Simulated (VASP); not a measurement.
# CSO: geometry relaxation (part 1 of 2)

System: CSO (R3m, 3 atoms in the cell).
Method: Kohn-Sham DFT of a periodic cell, PBEsol, VASP PAW PBE potentials, recommended, no spin polarisation (VASP 6.6.1).

The structure derives from a Materials Project entry.

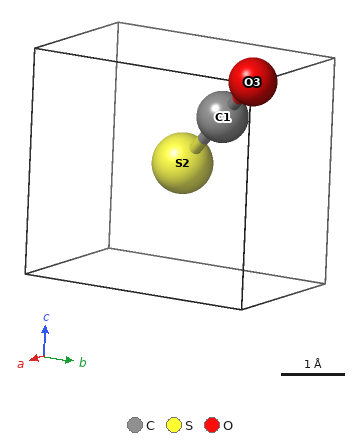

**Figure 1.** The structure as given in the input (ball-and-stick view of the cell of the calculation, seen slightly off an axis; atoms are numbered from 1 in the order of the input). Near neighbours in the crystal (not all of them lie inside the picture): C has 1 O at 1.17 Å and 1 S at 1.55 Å; S has 1 C at 1.55 Å; O has 1 C at 1.17 Å.

## Summary

- outcome: converged
- space group (tolerance 0.01 Å): R3m (160)
- electrons treated: 16
- free energy: −20.3699 eV
- Fermi energy: 1.087 eV
- gap on the k-point mesh: 3.90 eV
- pressure: 4.97 GPa
- final volume: 45.79 Å³
- largest force (length of the vector) at the end: 0.004 eV/Å
- final cell: a = 3.602 Å, b = 3.602 Å, c = 3.602 Å, α = 96.46°, β = 96.46°, γ = 96.46°
- hardware: 2 threads of Intel Xeon (Granite Rapids), 192 GiB of memory available, shared host
- wall time: 37 s (CPU time 70 s)
- peak memory: 0.17 GiB

## INCAR
```
  PREC = Accurate
  ENCUT = 600
  EDIFF = 1E-7
  ISMEAR = 0
  SIGMA = 0.03
  LREAL = False
  LASPH = True
  NELM = 80
  ALGO = Normal
  ISIF = 3
  LWAVE = False
  LCHARG = False
  GGA = PS
  IBRION = 2
  NSW = 90
  EDIFFG = -0.005
  PSTRESS = 50.0
  KPAR = 2
```

## KPOINTS
```
Automatic mesh
0
Gamma
  7 7 7
```

## POSCAR
```
CSO                                     
1.0
    2.6924669604      1.5544965244      1.8317068376
   -2.6924669604      1.5544965244      1.8317068376
    0.0000000000     -3.1089930488      1.8317068376
  C               S               O             
     1     1     1
Direct
     0.7993621937001045    0.7993621937001045    0.7993621937001051
     0.5176872807955158    0.5176872807955158    0.5176872807955133
     0.0131505255043774    0.0131505255043774    0.0131505255043789
```

Launched with:
```bash
cat potpaw_PBE.64/C/POTCAR potpaw_PBE.64/S/POTCAR potpaw_PBE.64/O/POTCAR > POTCAR
mpirun -np 2 vasp_std > vasp.out
```

## OSZICAR
```
N       E                     dE             d eps       ncg     rms          rms(c)
DAV:   1     0.667775900252E+02    0.66778E+02   -0.80119E+03  1056   0.131E+03
DAV:   2    -0.171974228559E+02   -0.83975E+02   -0.78668E+02  1452   0.230E+02
DAV:   3    -0.214856513939E+02   -0.42882E+01   -0.42475E+01  1328   0.536E+01
DAV:   4    -0.215321804970E+02   -0.46529E-01   -0.46507E-01  1200   0.649E+00
DAV:   5    -0.215329702475E+02   -0.78975E-03   -0.78971E-03  1340   0.816E-01    0.168E+01
DAV:   6    -0.205367232318E+02    0.99625E+00   -0.26827E+00  1100   0.196E+01    0.836E+00
DAV:   7    -0.204022311185E+02    0.13449E+00   -0.38161E-01  1320   0.785E+00    0.588E+00
DAV:   8    -0.203815811109E+02    0.20650E-01   -0.17870E-01  1272   0.331E+00    0.767E-01
DAV:   9    -0.203766316079E+02    0.49495E-02   -0.12483E-02  1140   0.120E+00    0.507E-01
DAV:  10    -0.203764679022E+02    0.16371E-03   -0.40296E-03  1192   0.486E-01    0.125E-01
DAV:  11    -0.203764093327E+02    0.58570E-04   -0.20286E-04  1196   0.159E-01    0.327E-02
DAV:  12    -0.203764223355E+02   -0.13003E-04   -0.40445E-05  1264   0.584E-02    0.902E-03
DAV:  13    -0.203764233183E+02   -0.98271E-06   -0.34917E-06  1304   0.189E-02    0.484E-03
DAV:  14    -0.203764237335E+02   -0.41524E-06   -0.54432E-07  1144   0.755E-03    0.317E-03
DAV:  15    -0.203764237169E+02    0.16540E-07   -0.64678E-08   768   0.256E-03
   1 F= -.18940912E+02 E0= -.18940912E+02  d E =-.189409E+02
       N       E                     dE             d eps       ncg     rms          rms(c)
DAV:   1    -0.203749086750E+02    0.15151E-02   -0.17635E-02  1056   0.128E+00    0.147E-01
DAV:   2    -0.203745373818E+02    0.37129E-03   -0.88954E-04  1248   0.342E-01    0.548E-02
DAV:   3    -0.203744664904E+02    0.70891E-04   -0.12639E-04  1168   0.116E-01    0.250E-02
DAV:   4    -0.203744520680E+02    0.14422E-04   -0.54924E-05  1236   0.598E-02    0.149E-02
DAV:   5    -0.203744522522E+02   -0.18422E-06   -0.11820E-06  1228   0.108E-02    0.805E-03
DAV:   6    -0.203744525815E+02   -0.32926E-06   -0.21194E-07   852   0.466E-03    0.140E-03
DAV:   7    -0.203744526449E+02   -0.63443E-07   -0.26359E-08   592   0.164E-03
   2 F= -.18940876E+02 E0= -.18940876E+02  d E =0.354073E-04
       N       E                     dE             d eps       ncg     rms          rms(c)
DAV:   1    -0.203758669373E+02   -0.14144E-02   -0.66040E-03  1056   0.780E-01    0.898E-02
DAV:   2    -0.203757291223E+02    0.13781E-03   -0.33318E-04  1244   0.209E-01    0.337E-02
DAV:   3    -0.203757033798E+02    0.25742E-04   -0.47161E-05  1160   0.710E-02    0.153E-02
DAV:   4    -0.203756979515E+02    0.54283E-05   -0.20682E-05  1244   0.367E-02    0.904E-03
DAV:   5    -0.203756976125E+02    0.33905E-06   -0.44219E-07  1212   0.660E-03    0.490E-03
DAV:   6    -0.203756973517E+02    0.26074E-06   -0.78727E-08   580   0.286E-03    0.842E-04
DAV:   7    -0.203756973200E+02    0.31717E-07   -0.11213E-08   556   0.107E-03
   3 F= -.18940936E+02 E0= -.18940936E+02  d E =-.246038E-04
       N       E                     dE             d eps       ncg     rms          rms(c)
DAV:   1    -0.203747813072E+02    0.91604E-03   -0.12426E-03  1056   0.327E-01    0.468E-02
DAV:   2    -0.203747378629E+02    0.43444E-04   -0.11866E-04  1116   0.125E-01    0.171E-02
DAV:   3    -0.203747304235E+02    0.74394E-05   -0.14305E-05  1184   0.442E-02    0.682E-03
DAV:   4    -0.203747289871E+02    0.14364E-05   -0.66647E-06  1132   0.196E-02    0.473E-03
DAV:   5    -0.203747290699E+02   -0.82846E-07   -0.96198E-08   896   0.373E-03
   4 F= -.18940967E+02 E0= -.18940967E+02  d E =-.307049E-04
       N       E                     dE             d eps       ncg     rms          rms(c)
DAV:   1    -0.203722490569E+02    0.24799E-02   -0.11176E-02  1056   0.980E-01    0.140E-01
DAV:   2    -0.203718599375E+02    0.38912E-03   -0.10652E-03  1112   0.373E-01    0.511E-02
DAV:   3    -0.203717941141E+02    0.65823E-04   -0.12884E-04  1184   0.132E-01    0.204E-02
DAV:   4    -0.203717806872E+02    0.13427E-04   -0.59774E-05  1128   0.587E-02    0.143E-02
DAV:   5    -0.203717807597E+02   -0.72460E-07   -0.95308E-07  1252   0.112E-02
   5 F= -.18941013E+02 E0= -.18941013E+02  d E =-.768194E-04
       N       E                     dE             d eps       ncg     rms          rms(c)
DAV:   1    -0.203704893061E+02    0.12914E-02   -0.23475E-03  1056   0.471E-01    0.656E-02
DAV:   2    -0.203704144390E+02    0.74867E-04   -0.20319E-04  1124   0.163E-01    0.253E-02
DAV:   3    -0.203704019437E+02    0.12495E-04   -0.22904E-05  1116   0.570E-02    0.107E-02
DAV:   4    -0.203703996612E+02    0.22824E-05   -0.10338E-05  1144   0.257E-02    0.533E-03
DAV:   5    -0.203703998117E+02   -0.15048E-06   -0.20587E-07  1220   0.515E-03    0.343E-03
DAV:   6    -0.203704001085E+02   -0.29679E-06   -0.68163E-08   540   0.252E-03    0.686E-04
DAV:   7    -0.203704001730E+02   -0.64569E-07   -0.68859E-09   540   0.946E-04
   6 F= -.18941046E+02 E0= -.18941046E+02  d E =-.325701E-04
       N       E                     dE             d eps       ncg     rms          rms(c)
DAV:   1    -0.203691424846E+02    0.12576E-02   -0.21516E-03  1060   0.451E-01    0.633E-02
DAV:   2    -0.203690744858E+02    0.67999E-04   -0.18548E-04  1124   0.156E-01    0.247E-02
DAV:   3    -0.203690631453E+02    0.11340E-04   -0.20754E-05  1108   0.543E-02    0.104E-02
DAV:   4    -0.203690610624E+02    0.20829E-05   -0.93421E-06  1144   0.245E-02    0.493E-03
DAV:   5    -0.203690611986E+02   -0.13622E-06   -0.18532E-07  1204   0.487E-03    0.315E-03
DAV:   6    -0.203690614640E+02   -0.26537E-06   -0.58252E-08   540   0.232E-03    0.637E-04
DAV:   7    -0.203690615253E+02   -0.61292E-07   -0.58698E-09   532   0.871E-04
   7 F= -.18941052E+02 E0= -.18941052E+02  d E =-.386288E-04
       N       E                     dE             d eps       ncg     rms          rms(c)
DAV:   1    -0.203694008796E+02   -0.33942E-03   -0.13264E-04  1064   0.112E-01    0.157E-02
DAV:   2    -0.203693968066E+02    0.40731E-05   -0.11392E-05  1128   0.386E-02    0.620E-03
DAV:   3    -0.203693961483E+02    0.65829E-06   -0.12758E-06  1112   0.134E-02    0.262E-03
DAV:   4    -0.203693959486E+02    0.19967E-06   -0.57498E-07  1096   0.607E-03    0.122E-03
DAV:   5    -0.203693959003E+02    0.48249E-07   -0.10243E-08   540   0.121E-03
   8 F= -.18941053E+02 E0= -.18941053E+02  d E =-.394541E-04
       N       E                     dE             d eps       ncg     rms          rms(c)
DAV:   1    -0.203694443845E+02   -0.48436E-04   -0.27197E-06  1060   0.160E-02    0.220E-03
DAV:   2    -0.203694443036E+02    0.80883E-07   -0.21859E-07   720   0.540E-03
   9 F= -.18941053E+02 E0= -.18941053E+02  d E =-.393967E-04
       N       E                     dE             d eps       ncg     rms          rms(c)
DAV:   1    -0.203699345586E+02   -0.49017E-03   -0.27275E-04  1056   0.161E-01    0.229E-02
DAV:   2    -0.203699257480E+02    0.88106E-05   -0.24072E-05  1132   0.561E-02    0.899E-03
DAV:   3    -0.203699243012E+02    0.14468E-05   -0.27414E-06  1116   0.195E-02    0.378E-03
DAV:   4    -0.203699239020E+02    0.39913E-06   -0.12185E-06  1160   0.886E-03    0.181E-03
DAV:   5    -0.203699238265E+02    0.75564E-07   -0.21866E-08   540   0.176E-03
  10 F= -.18941051E+02 E0= -.18941051E+02  d E =-.376230E-04
```

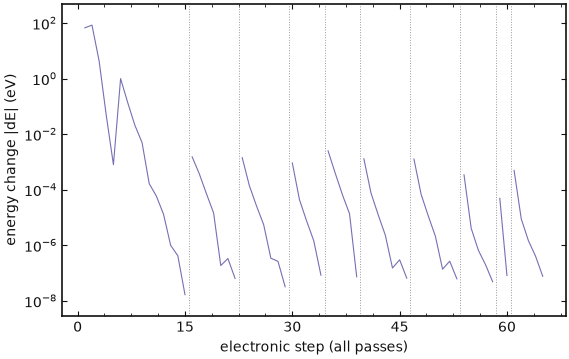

**Figure 2.** Convergence of the self-consistent field: energy change |dE| against the electronic step. Each stretch between dotted lines is the SCF of one geometry step of a relaxation. The 10 ionic steps take 2 to 15 electronic steps each. The density is held fixed in the first few steps, and dE rises again when its update begins.

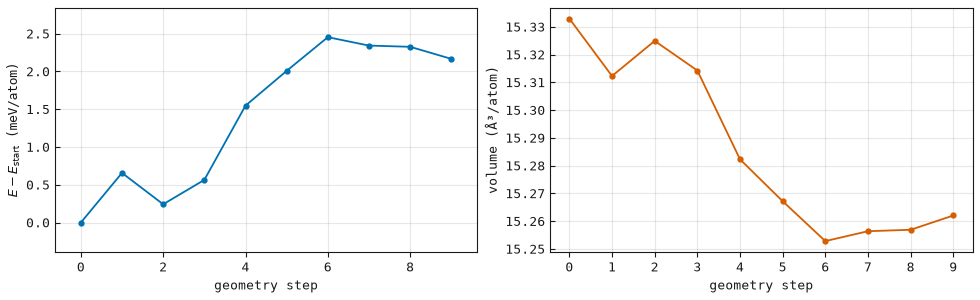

**Figure 3.** Progress of the relaxation, step by step (steps are counted from 0). The energy rises by 2.2 meV per atom in 9 geometry steps. The largest force component goes from 0.02 to 0.004 eV/Å. The atoms keep their places relative to the cell (all moves are under 0.005 Å). 

## Parts of OUTCAR
```
PREC = Accurate
   ENCUT = 600
   EDIFF = 1E-7
   ISMEAR = 0
   LREAL = False
   LASPH = True
   NELM = 80
   ISIF = 3
   GGA = PS
   IBRION = 2
   NSW = 90
   EDIFFG = -0.005
   PSTRESS = 50.0

 ion  position               nearest neighbor table
   1  0.799  0.799  0.799-   3 1.17   2 1.55
   2  0.518  0.518  0.518-   1 1.55
   3  0.013  0.013  0.013-   1 1.17

  LATTYP: Found a trigonal (rhomboedric) cell.
 ALAT       =     3.6084605743
 COS(alpha) =    -0.1134913097

  Lattice vectors:

 A1 = (   2.6924669604,   1.5544965244,   1.8317068376)
 A2 = (  -2.6924669604,   1.5544965244,   1.8317068376)
 A3 = (   0.0000000000,  -3.1089930488,   1.8317068376)

Analysis of symmetry for initial positions (statically):
=====================================================================
 Subroutine PRICEL returns:
 Original cell was already a primitive cell.

 Routine SETGRP: Setting up the symmetry group for a
 trigonal (rhombohedral) supercell.

 Subroutine GETGRP returns: Found  6 space group operations
 (whereof  6 operations were pure point group operations)
 out of a pool of 12 trial point group operations.

The static configuration has the point symmetry C_3v.

Analysis of symmetry for dynamics (positions and initial velocities):
=====================================================================
 Subroutine PRICEL returns:
 Original cell was already a primitive cell.

 Routine SETGRP: Setting up the symmetry group for a
 trigonal (rhombohedral) supercell.

 Subroutine GETGRP returns: Found  6 space group operations
 (whereof  6 operations were pure point group operations)
 out of a pool of 12 trial point group operations.

The dynamic configuration has the point symmetry C_3v.

 Subroutine INISYM returns: Found  6 space group operations
 (whereof  6 operations are pure point group operations),
 and found     1 'primitive' translations

----------------------------------------------------------------------------------------

                                     Primitive cell

  volume of cell :      45.9989

  direct lattice vectors                    reciprocal lattice vectors
     2.692466960  1.554496524  1.831706838     0.185703300  0.107215850  0.181979630
    -2.692466960  1.554496524  1.831706838    -0.185703300  0.107215850  0.181979630
     0.000000000 -3.108993049  1.831706838     0.000000000 -0.214431701  0.181979630

  length of vectors
     3.608460574  3.608460574  3.608460574     0.281242849  0.281242849  0.281242849

  position of ions in fractional coordinates (direct lattice)
     0.799362194  0.799362194  0.799362194
     0.517687281  0.517687281  0.517687281
     0.013150526  0.013150526  0.013150526

  ion indices of the primitive-cell ions
   primitive index   ion index
                 1           1
                 2           2
                 3           3

----------------------------------------------------------------------------------------

 KPOINTS: Automatic mesh

Automatic generation of k-mesh.
 Grid dimensions read from file:
 generate k-points for:    7    7    7

 Generating k-lattice:

  Cartesian coordinates                     Fractional coordinates (reciprocal lattice)
     0.026529043  0.015316550  0.025997090     0.142857143 -0.000000000 -0.000000000
    -0.026529043  0.015316550  0.025997090    -0.000000000  0.142857143 -0.000000000
     0.000000000 -0.030633100  0.025997090    -0.000000000 -0.000000000  0.142857143

  Length of vectors
     0.040177550  0.040177550  0.040177550

  Shift w.r.t. Gamma in fractional coordinates (k-lattice)
     0.000000000  0.000000000  0.000000000

 Subroutine IBZKPT returns following result:
 ===========================================

 Found     44 irreducible k-points:

 Following reciprocal coordinates:
            Coordinates               Weight
  0.000000  0.000000  0.000000      1.000000
  0.142857  0.000000  0.000000      6.000000
  0.285714 -0.000000 -0.000000      6.000000
  0.428571 -0.000000 -0.000000      6.000000
  0.142857  0.142857 -0.000000      6.000000
  0.285714  0.142857 -0.000000     12.000000
  0.428571  0.142857  0.000000     12.000000
 -0.428571  0.142857  0.000000     12.000000
 -0.285714  0.142857  0.000000     12.000000
 -0.142857  0.142857  0.000000      6.000000
  0.285714  0.285714 -0.000000      6.000000
  0.428571  0.285714  0.000000     12.000000
 -0.428571  0.285714  0.000000     12.000000
 -0.285714  0.285714  0.000000      6.000000
  0.428571  0.428571 -0.000000      6.000000
 -0.428571  0.428571  0.000000      6.000000
  0.142857  0.142857  0.142857      2.000000
  0.285714  0.142857  0.142857      6.000000
  0.428571  0.142857  0.142857      6.000000
 -0.428571  0.142857  0.142857      6.000000
 -0.285714  0.142857  0.142857      6.000000
 -0.142857  0.142857  0.142857      6.000000
  0.285714  0.285714  0.142857      6.000000
  0.428571  0.285714  0.142857     12.000000
 [... further k-points ...]
   k-points           NKPTS =     44   k-points in BZ     NKDIM =     44   number of bands    NBANDS=     12
   number of dos      NEDOS =    301   number of ions     NIONS =      3
   total plane-waves  NPLWV =  27000
   dimension x,y,z NGX =    30 NGY =   30 NGZ =   30
   dimension x,y,z NGXF=    60 NGYF=   60 NGZF=   60
   ions per type =               1   1   1
   NGX,Y,Z   is equivalent  to a cutoff of  13.82, 13.82, 13.82 a.u.
   NGXF,Y,Z  is equivalent  to a cutoff of  27.64, 27.64, 27.64 a.u.
 SYSTEM =  unknown system
   PREC   = accura    normal or accurate (medium, high low for compatibility)
   ISTART =      0    job   : 0-new  1-cont  2-samecut
   ICHARG =      2    charge: 1-file 2-atom 10-const
   ISPIN  =      1    spin polarized calculation?
   LNONCOLLINEAR =      F non collinear calculations
   LSORBIT =      F    spin-orbit coupling
   LASPH  =      T    aspherical Exc in radial PAW
   ENCUT  =  600.0 eV  44.10 Ry    6.64 a.u.   7.21  7.21  7.21*2*pi/ulx,y,z
   NELM   =     80;   NELMIN=  2; NELMDL= -5     # of ELM steps
   EDIFF  = 0.1E-06   stopping-criterion for ELM
   LREAL  =      F    real-space projection
   EDIFFG = -.5E-02   stopping-criterion for IOM
   NSW    =     90    number of steps for IOM
   IBRION =      2    ionic relax: 0-MD 1-quasi-New 2-CG
   NFREE  =      1    steps in history (QN), initial steepest desc. (CG)
   ISIF   =      3    stress and relaxation
   ISYM   =      2    0-nonsym 1-usesym 2-fastsym
   POTIM  = 0.5000    time-step for ionic-motion
   TEBEG  =    0.0;   TEEND  =   0.0 temperature during run
   PSTRESS=   50.0 pullay stress
   NELECT =      16.0000    total number of electrons
   NUPDOWN=      -1.0000    fix difference up-down
   EMIN   =  10.00;   EMAX   =-10.00  energy-range for DOS
   EFERMI =   0.00;   METHOD = LEGACY
   ISMEAR =     0;   SIGMA  =   0.03  broadening in eV -4-tet -1-fermi 0-gaus
   EFERMI_NEDOS =   21; number of points for ismear=-14 and -15
   IALGO  =     38    algorithm
   IMIX   =      4    mixing-type and parameters
     AMIX     =   0.40;   BMIX     =  1.00
     AMIX_MAG =   1.60;   BMIX_MAG =  1.00
  volume/ion in A,a.u.               =      15.33       103.47
  Fermi-wavevector in a.u.,A,eV,Ry     =   1.151328  2.175694 18.035284  1.325556
  Thomas-Fermi vector in A             =   2.287986
   LORBIT       =      0    0 simple, 1 ext, 2 COOP (PROOUT), +10 PAW based schemes
   GGA     = PS    functional components
   LHFCALC =     F    Hartree Fock is set to
   AEXX    =    0.0000 exact exchange contribution
   IVDW    =     0    specifies the selected vdW correction
   LEPSILON=     F    determine dielectric tensor
   LRPA    =     F    only Hartree local field effects (RPA)
 conjugate gradient relaxation of ions
 non-spin polarized calculation
 Gauss-broadening in eV      SIGMA  =   0.03
  energy-cutoff  :      600.00
  volume of cell :       46.00
 maximum number of plane-waves:      1553
 NGX is ok and might be reduce to    30
   NGX = 15   NGY = 15   NGZ = 15

--------------------------------------- Ionic step        1  -------------------------------------------

 number of electron      15.9999999 magnetization

 Free energy of the ion-electron system (eV)
  ---------------------------------------------------
  ext. energy  EPLUGINS =         0.00000000
  ---------------------------------------------------
  free energy    TOTEN  =       -20.37642372 eV

  energy without entropy =      -20.37642372  energy(sigma->0) =      -20.37642372

------------------------ aborting loop because EDIFF is reached ----------------------------------------

  FORCE on cell =-STRESS in cart. coord.  units (eV):
  Direction    XX          YY          ZZ          XY          YZ          ZX
  --------------------------------------------------------------------------------------
  -------------------------------------------------------------------------------------
  Total        1.3829033      1.3829033      1.4568685      0.0000000      0.0000000      0.0000000
  in kB       48.1676044     48.1676044     50.7438683      0.0000000      0.0000000      0.0000000
  external PRESSURE =      -0.9736410 kB  Pullay stress =      50.0000000 kB

 VOLUME and BASIS-vectors are now :
 -----------------------------------------------------------------------------
  energy-cutoff  :      600.00
  volume of cell :       46.00
      direct lattice vectors                 reciprocal lattice vectors
     2.692466960  1.554496524  1.831706838     0.185703300  0.107215850  0.181979630
    -2.692466960  1.554496524  1.831706838    -0.185703300  0.107215850  0.181979630
     0.000000000 -3.108993049  1.831706838     0.000000000 -0.214431701  0.181979630
```
